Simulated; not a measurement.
# Electron bands of MoS₂ under strain

MoS₂ in the hexagonal space group P6₃/mmc; a = 3.169 Å and c = 12.324 Å. Calculated with the LDA functional (a plane-wave cutoff of 420 eV and 6 × 6 × 2 k-points). Changes of the cell edges count from the unstrained cell. Each panel has its zero at its own valence-band top.

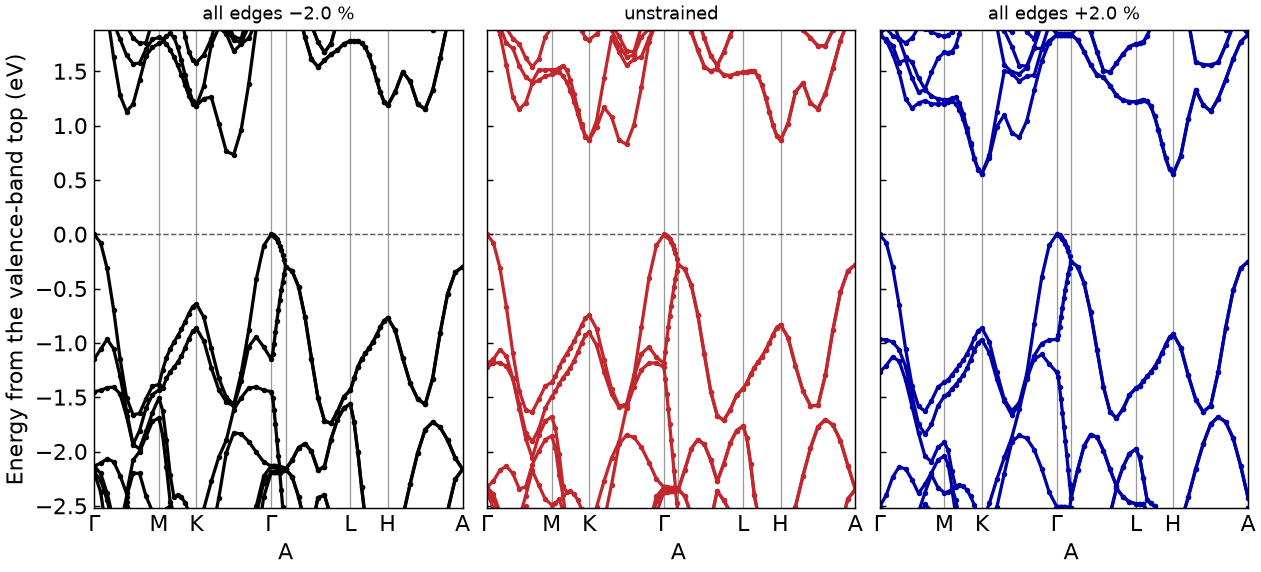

| cell | gap on the path (eV) | smallest vertical gap (eV) | valence top | conduction bottom |
| --- | --- | --- | --- | --- |
| all edges −2.0 % | 0.73 | 1.82 | Γ | between K and Γ (about 50 % of the way from K) |
| unstrained | 0.83 | 1.61 | Γ | between Γ and K (about 50 % of the way from Γ) |
| all edges +2.0 % | 0.56 | 1.42 | Γ | K and H |

The gap on this path is largest in the unstrained cell, 0.83 eV, and smallest at all edges +2.0 %, 0.56 eV. LDA as a rule gives too small a gap, so the measured one is probably larger. The run leaves out spin–orbit coupling, which splits some of these bands by up to a few tenths of an eV.

Run times and hardware (SCF and bands, LDA, MoS2, 6 atoms, k-mesh 6×6×2, cutoff 420 eV): 3 runs, 1.6 to 3.8 s each, on 1 × NVIDIA GB200 (shared by up to 2 runs) with 16 threads of Arm Neoverse V2, shared host.
